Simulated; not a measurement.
# CoSi2 (Fm-3m): vibrational entropy S against temperature, fitted and tested on a withheld row

The database entry behind the starting cell differs from later determinations by our own check (0.1 to 0.3 % short, probably kX units), so it need not match the best structure at ambient conditions.

System: CoSi2 (Fm-3m), 1 Co and 2 Si in the cell. Cell as run: a = 3.757, b = 3.757, c = 3.757 Å, angles 60.0, 60.0, 60.0°, 3 atoms. From the study “CoSi2 (Fm-3m): from the cell to its phonons”.

Method: DFT PBEsol, scalar-relativistic, plane waves, PAW; PAW set soft_1. Settings shared by all rows: cutoff 420 eV, 16×16×16 k-mesh, 4×4×4 q-mesh, Methfessel-Paxton occupations, smearing width 0.2 eV, PAW set soft 1. This run has no spin polarisation, although Co can carry a moment. The phonon runs are without spin polarisation, although the cell has an odd electron count. These are harmonic frequencies at zero temperature: anharmonic shifts, linewidths and thermal expansion are left out.

Harmonic thermodynamic functions per atom, from the density of states. Interpolated from a 4×4×4 q mesh.

The table, with one value held back:

| temperature (K) | vibrational entropy S (J/mol-atom/K) |
| --- | --- |
| 0 | 0.00 |
| 50 | 0.68 |
| 100 | 3.74 |
| 200 | 12.62 |
| 300 | 20.49 |
| 400 | ? |
| 500 | 31.95 |
| 600 | 36.27 |
| 700 | 39.97 |
| 800 | 43.21 |
| 900 | 46.08 |
| 1000 | 48.67 |

What vibrational entropy S should the row at temperature = 400 K hold? Fit a suitable law to the other rows.

**Law.** At high temperature the harmonic entropy is S = 3R [ln(T/θ₀) + 1] + b/T², with kθ₀ the geometric mean of ħω, so S − 3R ln T is a straight line in 1/T² (3R = 24.943 J/(mol K), T in K). Only rows from 300 K up are used. In symbols, S − 3R ln T = c0 + c1 (10⁴/T²), with vibrational entropy S in J/mol-atom/K.

**Fit.** Least squares on 7 rows: the means are 0.0338953 for 10⁴/T² and -123.19 for S − 3R ln T; the sums about the means are Sxx = 0.00758787 and Sxy = 0.138917. So c1 = Sxy/Sxx = 18.3078 and c0 = -123.19 − c1 × 0.0338953 = -123.81.

| temperature (K) | 10⁴/T² | S − 3R ln T | computed | fit | computed − fit |
| --- | --- | --- | --- | --- | --- |
| 300 | 0.11111 | -121.7817 | 20.49 | 20.496 | -0.006 |
| 500 | 0.04 | -123.0635 | 31.95 | 31.936 | 0.014 |
| 600 | 0.027778 | -123.2912 | 36.27 | 36.260 | 0.010 |
| 700 | 0.020408 | -123.4362 | 39.97 | 39.970 | 0.000 |
| 800 | 0.015625 | -123.5269 | 43.21 | 43.213 | -0.003 |
| 900 | 0.012346 | -123.5949 | 46.08 | 46.091 | -0.011 |
| 1000 | 0.01 | -123.6329 | 48.67 | 48.676 | -0.006 |

The intercept is 3R (1 − ln θ₀), so θ₀ = exp(1 − c0/3R) = 389 K, or 270 cm⁻¹.

**Prediction.** At temperature = 400 K, 10⁴/T² = 0.0625, the fit gives S − 3R ln T = -122.6658, so the law predicts 26.782 J/mol-atom/K. The computed value is 26.80 J/mol-atom/K, 0.018 above the prediction (0.1 % of it). The row lies between fitted rows, so this is an interpolation.

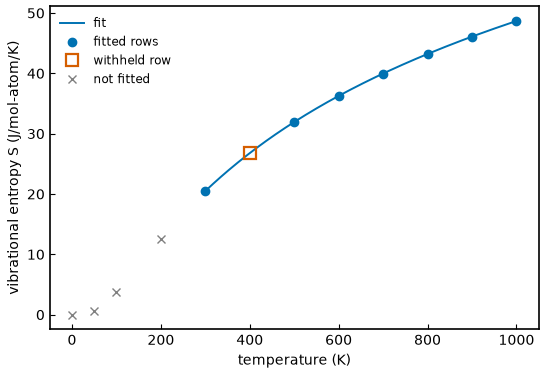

The rows, the fitted law and the withheld row.

Measured cost: 9.7 min on 4 threads of Arm Neoverse V1, shared host (DFPT phonons, PBEsol, CoSi2, 3 atoms, k-mesh 16×16×16, cutoff 420 eV, q-mesh 4×4×4).

[Hosts, paths, dates, database ids (printed as entryN), source tags and the programs' standing remarks are cut or masked in the printed files.]
